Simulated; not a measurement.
# Geometry relaxation of C4H (part 1 of 5)

System: C4H (slab, 15 atoms in the cell).
Method: DFT PBE, scalar-relativistic, plane waves, PAW, spin-polarised.

The structure derives from an entry of the Crystallography Open Database. The input holds or restrains some coordinates. Forces given for the steps count only the free coordinates.

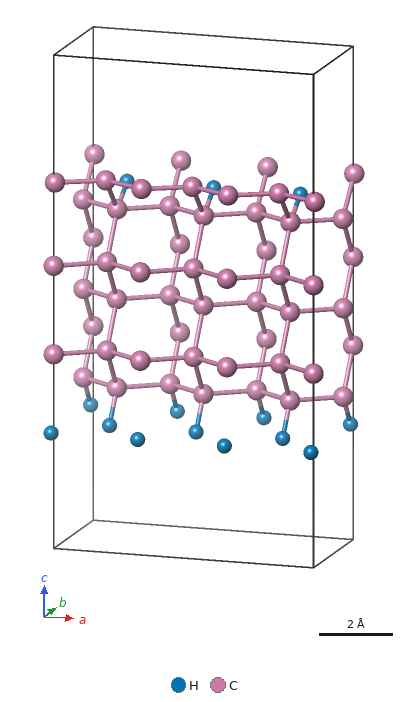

Figure 1. The input geometry (ball-and-stick view of the 3 × 1 repeat of the cell, with the vacuum cut short, seen slightly off an axis). An atom can appear more than once, as a periodic image.

Input file
```yaml
crystal:
  lattice:
    - [2.5254132957, 0.0, 0.0]
    - [0.0, 3.5714737334, 0.0]
    - [0.0, 0.0, 26.2443393416]
  atoms:
    - { symbol: H, position: [0.5, 0.3157121245, 0.3238793665] }
    - { symbol: H, position: [0.0, 0.9342878755, 0.3238793665] }
    - { symbol: C, position: [0.5, 0.5, 0.3593462948] }
    - { symbol: C, position: [0.0, 0.75, 0.3593462948] }
    - { symbol: C, position: [0.0, 0.0, 0.4074597806] }
    - { symbol: C, position: [0.5, 0.25, 0.4074597806] }
    - { symbol: C, position: [0.5, 0.5, 0.4555732664] }
    - { symbol: C, position: [0.0, 0.75, 0.4555732664] }
    - { symbol: C, position: [0.0, 0.0008524286, 0.503491986] }
    - { symbol: C, position: [0.5, 0.2491475714, 0.503491986] }
    - { symbol: C, position: [0.5, 0.5096182289, 0.5529378031] }
    - { symbol: C, position: [0.0, 0.7403817711, 0.5529378031] }
    - { symbol: C, position: [0.0, 0.0299810506, 0.5931819172] }
    - { symbol: C, position: [0.5, 0.2200189494, 0.5931819172] }
    - { symbol: H, position: [0.5, 0.7599936835, 0.5756543279], spin: 1.0 }
basis:
  ecutwfc: 420
kpoints:
  mp_grid: { grid: [10, 8, 1] }
hamiltonian:
  xc: pbe
scf:
  occupations: { method: gaussian, width: 0.05 }
output:
  forces: true
  eigenvalues: true
  populations: true
  write_density: true
  write_potential: true
  elf: true
  volumetric_format: npy
magnetization:
  spin_polarized: true
relax:
  adjacent_minimum: "off"
  f_tol: 0.03
  max_steps: 70
  constraints: [{ sites: [0, 1, 2, 3, 4, 5, 6, 7] }]
efield:
  axis: 3
  dipole_correction: true
```

Run as:
```bash
dft run input.yaml --threads 2 --pin off --max-ram 5120MiB --backend cpu --events-out ev --progress --plain --runs-dir out
```

The program's output
```
Engine: dft, x86_64-unknown-linux-gnu
Pseudopotentials: kind: paw
Pseudopotential: H, paw, valence charge 1, recommended cutoff 420 eV (normal), H.paw
Pseudopotential: C, paw, valence charge 4, recommended cutoff 420 eV (normal), C.paw
Functional definition: PBE
  parameter kappa = 0.804
  parameter beta = 0.06672455060314922
  exchange = pbe_x(kappa = kappa, mu = beta*pi^2/3)
  correlation = pbe_c(beta = beta)
Crystal: 15 atoms, lattice volume = 236.709 Å³
Basis set: ecut = 420 eV, 4585 PW (Γ), exchange–correlation on 36×48×360 points (8 copies of the dense FFT grid, shifted against one another)
Bands: 41, of which v1, the nominal top of the filled ones, is band 26 counted from 1 (25 counted from 0)
Symmetry: 2 space group operations
k-points: 30 of 80 (time reversal used)
Non-local potential: H, projectors of the file, l = 0: 2, l = 1: 1
Non-local potential: C, projectors of the file, l = 0: 2, l = 1: 2, l = 2: 1
PAW form: soft (Blöchl's): semilocal exchange-correlation on the pseudo side does not see the compensation charge
PAW one-centre angular grid: H, 110 points (default); XC on 64 Gauss nodes
PAW one-centre angular grid: C, 110 points (default); XC on 64 Gauss nodes
Initial density: superposition of atomic densities (neutral atoms: chi_scale 0, normalization atom)
Starting moments: Σ|m| = 1 μB on 1 of 15 sites
Initial wavefunctions: pseudopotential atomic-orbital guess
Functional: x = pbe(κ = 0.804, μ = 0.2195149727645171), c = pbe(β = 0.06672455060314922)
```

Time and hardware: the PBE relaxation behind this (15 atoms in its input) took 24 min of wall time on 2 threads of Intel Xeon at 2.7 GHz, with a peak memory of 1.4 GiB. The host was shared with other jobs. The program was a development build.
